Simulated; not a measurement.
## A point defect in Al2O3: an electron-density study

Supercell: a = 9.36 Å, b = 9.74 Å, c = 10.62 Å, α = 114.31°, β = 90.00°, γ = 108.68°.

Theory: DFT PBE, scalar-relativistic, plane waves, PAW.

Core electrons are frozen (PAW), so the maps are meaningful between the atoms, not at the nuclei.

## 1. The defect

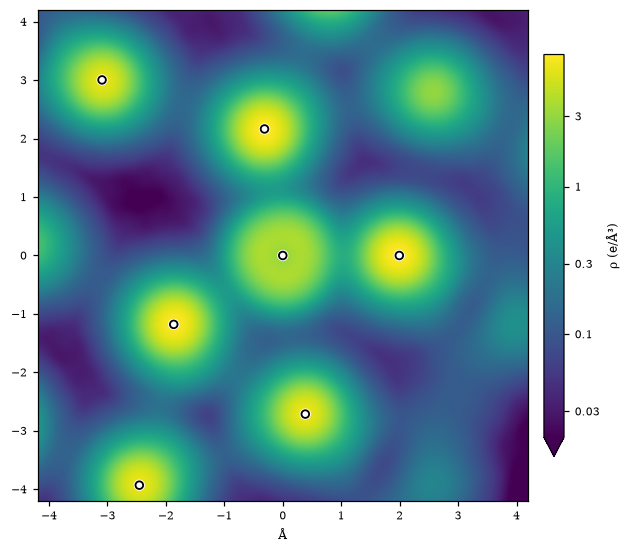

A point defect in Al2O3, in a 60-site supercell (relaxed): valence pseudo-density, on a plane through the defect site (centre) and two of its neighbours; periodic copies of the defect may show near the edges. Circles mark nuclei.

Host space group Pnnm; k mesh 2×2×1, Gaussian smearing of 0.05 eV; spin-polarised. The whole host distorts in the relaxation (its database cell isn't a minimum at this level), so more than the defect changes. The host cell comes from a database of computed structures, not from a measurement. Periodic copies of the defect are only 9.4 Å apart, so its states may overlap. The defect started at one place with small seeded moments; other sites and spin states weren't tried.

Which defect is it: interstitial Li, an oxygen vacancy or Y on an aluminium site?

Answer. Y on an aluminium site: the site holds an atom whose density differs from that of its host twins. Counted by group, the number of valence electrons is unchanged (the map also holds the semicore shells that the PAW files keep).

## 2. States near the Fermi level

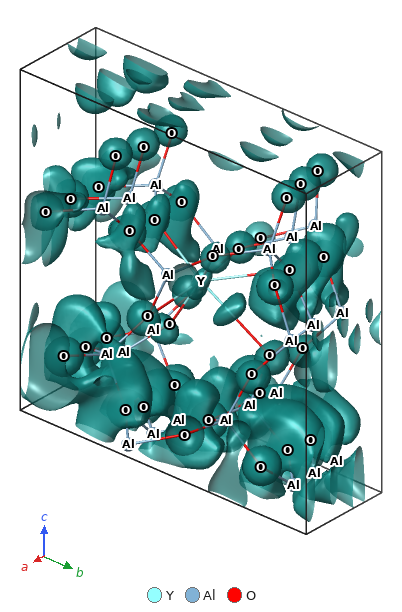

Y on an aluminium site in Al2O3 (60-site supercell, relaxed). Density of the Kohn–Sham states between +1.62 and +2.23 eV from the Fermi level (set midway between the highest filled and lowest empty level), scaled to one electron: teal surface at 0.002 1/Å³, in the supercell (defect at the centre) seen slightly off an axis.

Describe this state.

Answer. The state is spread over much of the cell: about 10 % lies on the five atoms within 2.4 Å of the site, out of 60.
Shares are sums over atomic cells sized by the Bader volumes.
Projected on a minimal set of atomic orbitals, a measure other than the cells, its character is Al 3s (60 %) and O 2s (30 %).
The window holds 0.5 one-electron states a cell.
The perfect supercell's gap on this k mesh is 3.5 eV (semilocal functionals narrow gaps, and a coarse mesh can miss the band edges).

## 3. Changing the charge

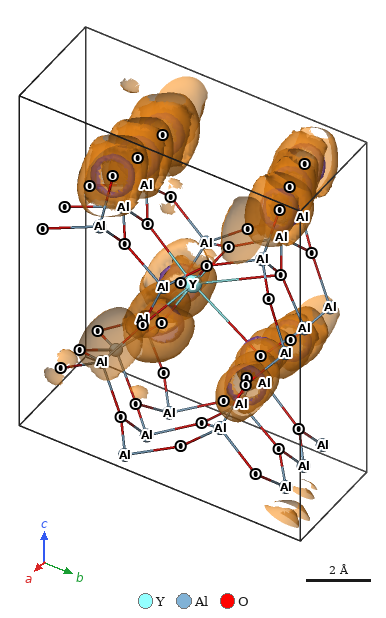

Y on an aluminium site in Al2O3 (60-site supercell, charge +1 at the neutral defect's positions). Change of density from the neutral defect, for each electron removed, positive where density is lost: orange surfaces at +0.004 and purple ones at −0.004 1/Å³, in the supercell (defect at the centre) seen slightly off an axis (the regions close to the nuclei are left out). Cores are masked to 1.0 Å (Y), 0.8 Å (Al) and 0.6 Å (O).

Host space group Pnnm; k mesh 2×2×1, Gaussian smearing of 0.05 eV; spin-polarised; the charge is compensated by a uniform background, with no correction for the cell's size. The whole host distorts in the relaxation (its database cell isn't a minimum at this level), so more than the defect changes. The Y atom has relaxed 1.2 Å away from where it was put; distances are from its end position. The host cell comes from a database of computed structures, not from a measurement. Periodic copies of the defect are only 9.4 Å apart, so its states may overlap. The defect started at one place with small seeded moments; other sites and spin states weren't tried.

Does the defect hold the charge?

Answer. The map is the change of the whole density, so it holds the host's screening as well as the carrier: under 10 % of it stands above the even share that like atoms far from the site hold, and about 10 % lies on the five atoms within 2.4 Å of the site, out of 60. The largest shares are on two O atoms 4.9 Å from the site (15 % together), one O atom 6.5 Å from the site (under 10 %), one O atom 3.9 Å from the site (under 10 %) and one O atom 2.0 Å from the site (under 10 %).
- Shares are sums over atomic cells sized by the Bader volumes.
- Semilocal functionals spread out holes in oxides and halides, where they can trap themselves on one or two anions.
- The moment goes from 0.0 to 1.0 μB.
- The moment changes by about one μB, so the electron removed is of one spin; this alone doesn't say whether it belongs to the defect or to a host band.

Run times: 5 timed runs behind this (inputs of 60 atoms) took 10 s to 8.1 min of wall time each (median 4 min), on 4 threads of Arm Neoverse V1. Launch command: `dft run input.yaml --threads 4 --pin off --max-ram 10240MiB --backend cpu --events-out ev --progress --plain --runs-dir out`. The machines were shared, and the program was a development build.
